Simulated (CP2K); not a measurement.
# Ba2MgTiO4: what the fields show

Input

```
&GLOBAL
  PROJECT ba2mgtio4_scf
  RUN_TYPE ENERGY_FORCE
  PRINT_LEVEL LOW
&END GLOBAL
&FORCE_EVAL
  METHOD QS
  STRESS_TENSOR ANALYTICAL
  &DFT
    BASIS_SET_FILE_NAME BASIS_MOLOPT_UZH
    POTENTIAL_FILE_NAME GTH_POTENTIALS
    &MGRID
      CUTOFF 1400
      REL_CUTOFF 60
      NGRIDS 4
    &END MGRID
    &QS
      METHOD GPW
      EPS_DEFAULT 1.0E-10
    &END QS
    &KPOINTS
      SCHEME MONKHORST-PACK 7 7 3
      GAMMA_CENTERED T
      SYMMETRY T
      SYMMETRY_BACKEND SPGLIB
    &END KPOINTS
    &SCF
      SCF_GUESS ATOMIC
      EPS_SCF 1.0E-6
      MAX_SCF 100
      ADDED_MOS 25
      CHOLESKY OFF
      EPS_EIGVAL 1.0E-7
      &DIAGONALIZATION ON
        ALGORITHM STANDARD
      &END DIAGONALIZATION
      &MIXING ON
        METHOD BROYDEN_MIXING
        ALPHA 0.4
        BETA 1.5
        NBUFFER 8
      &END MIXING
      &SMEAR ON
        METHOD GAUSSIAN
        SIGMA [eV] 0.05
      &END SMEAR
    &END SCF
    &XC
      &XC_FUNCTIONAL
        &LDA_X
        &END LDA_X
        &LDA_C_PW
        &END LDA_C_PW
      &END XC_FUNCTIONAL
    &END XC
    &PRINT
      &KPOINTS ON
      &END KPOINTS
      &MULLIKEN ON
      &END MULLIKEN
      &MO ON
        ENERGIES T
        OCCUPATION_NUMBERS T
        &EACH
          QS_SCF 0
        &END EACH
        ADD_LAST NUMERIC
      &END MO
      &LOWDIN ON
      &END LOWDIN
      &HIRSHFELD ON
        SHAPE_FUNCTION DENSITY
      &END HIRSHFELD
      &E_DENSITY_CUBE ON
        STRIDE 2
      &END E_DENSITY_CUBE
      &V_HARTREE_CUBE ON
        STRIDE 2
      &END V_HARTREE_CUBE
      &ELF_CUBE ON
        STRIDE 2
      &END ELF_CUBE
    &END PRINT
  &END DFT
  &SUBSYS
    &CELL
      A 3.7901976565 0.0000000000 0.0000000000
      B -0.0025520351 3.7901967974 0.0000000000
      C -0.0082678228 -0.0082733917 11.1729335742
      PERIODIC XYZ
    &END CELL
    &COORD
      SCALED
      Ba  0.1654811100 0.1654811100 0.5494697200
      Ba  0.6638858400 0.6638858400 0.9274287000
      Ti  0.6634178500 0.6634178500 0.3024012600
      Mg  0.1632133300 0.1632133300 0.1698010000
      O   0.1634328700 0.6633042600 0.2454658300
      O   0.6649433800 0.6649433800 0.4658949000
      O   0.1633936600 0.1633936600 0.9949464200
      O   0.6633042600 0.1634328700 0.2454658300
    &END COORD
    &KIND Ba
      BASIS_SET TZVP-MOLOPT-PBE-GTH-q10
      POTENTIAL GTH-PADE-q10
    &END KIND
    &KIND Ti
      BASIS_SET TZVP-MOLOPT-PBE-GTH-q12
      POTENTIAL GTH-PADE-q12
    &END KIND
    &KIND Mg
      BASIS_SET TZVP-MOLOPT-PBE-GTH-q10
      POTENTIAL GTH-PADE-q10
    &END KIND
    &KIND O
      BASIS_SET TZVP-MOLOPT-PBE-GTH-q6
      POTENTIAL GTH-PADE-q6
    &END KIND
    &PRINT
      &ATOMIC_COORDINATES ON
      &END ATOMIC_COORDINATES
      &CELL ON
      &END CELL
    &END PRINT
  &END SUBSYS
  &PRINT
    &FORCES ON
    &END FORCES
    &STRESS_TENSOR ON
    &END STRESS_TENSOR
  &END PRINT
&END FORCE_EVAL
```

Launched as:

```sh
OMP_NUM_THREADS=1 cp2k.psmp -i ba2mgtio4_scf.inp -o ba2mgtio4_scf.out
```

Below, planes, directions and counts refer to the conventional cell (a = 5.36 Å, b = 5.36 Å, c = 11.17 Å, α = 90.00°, β = 90.06°, γ = 90.00°).

Space group Cm; a structure from a database of computed crystals, not necessarily the ambient phase; not relaxed (largest force 0.4 eV/Å); computed pressure about −5 GPa in this cell.

The calculation used CP2K 2026.2, Kohn-Sham DFT of a periodic cell, LDA, GTH-PADE with UZH-TZVP basis.

The density is the valence pseudo-density of a pseudopotential calculation; it isn't the true density close to the nuclei.

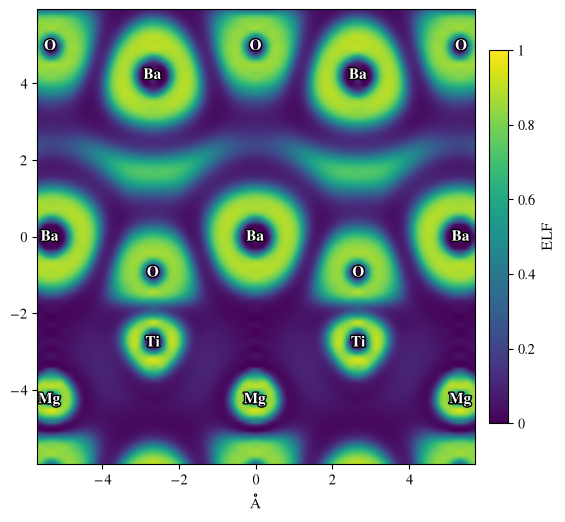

Figure 1. Electron localisation function on the (100) plane of the conventional cell.

Question: What do the fields say about this system?

Answer: Atoms in the plane: Ba, Ti, Mg and O. Ti–O (1.83 Å): the ELF peaks at about 0.90 in the valence shell of O, 0.5 Å from its nucleus, and is about 0.30 at the midpoint. Ba–O (2.79 Å): the ELF is about 0.15 at the midpoint (a largely ionic contact). Ba–O (2.84 Å): the ELF is about 0.10 at the midpoint; an ionic contact with no shared pair. The features right at Ba and Ti lie inside the core regions, where the map follows smoothed inner orbitals and isn't to be read closely.

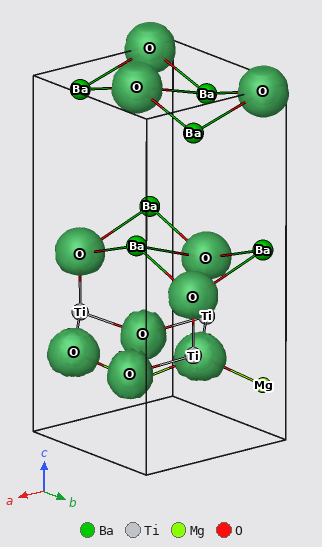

Figure 2. Isosurface of the electron localisation function at 0.8 (green), seen at an oblique angle. Core shells and regions of very low density are left out. Sticks mark near contacts.

Question: Describe the localisation domains.

Answer: The surface consists of eight regions wrapped around O (the valence shell of each), counted in one cell of 16 atoms. Any copies at cell faces, edges or corners count once. Profiles from the grid: Mg–O (1.95 Å): the ELF peaks at about 0.85 in the valence shell of O, 0.5 Å from its nucleus, and is about 0.30 at the midpoint; an ionic contact with no shared pair.

Cost: the LDA single point behind this (8 atoms in its input) took 5.9 min of wall time on one thread of Arm Neoverse V2. The host was shared, so the time is rough.
